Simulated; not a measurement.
# Neighbours in Ba, shell by shell

Ba (space group Pm3̄m, No. 221), with a = 3.816 Å. This is the relaxed structure, by PBEsol.

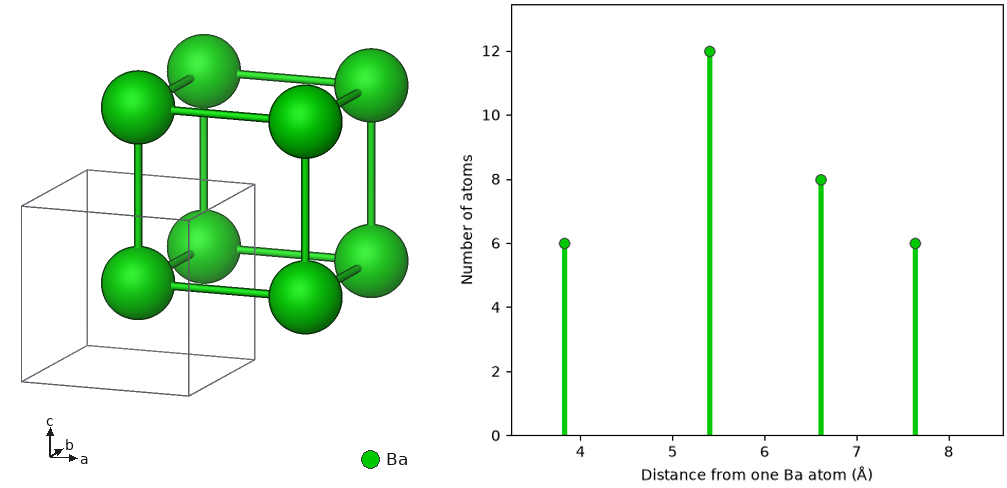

Counting outward from one Ba, the atoms come in shells: 6 Ba at 3.82 Å, 12 Ba at 5.40 Å, 8 Ba at 6.61 Å and 6 Ba at 7.63 Å. These are the distances at which a pair distribution function of the crystal peaks.

```
distance (Å)  element  atoms
       3.816       Ba      6
       5.397       Ba     12
       6.610       Ba      8
       7.633       Ba      6
```

Ba normally takes another structure (Im3̄m).

Measured cost: 7.8 s on 4 threads of Arm Neoverse V1, shared host (cell relaxation, PBEsol, Ba, 1 atom, k-mesh 10×10×10, cutoff 770 eV).
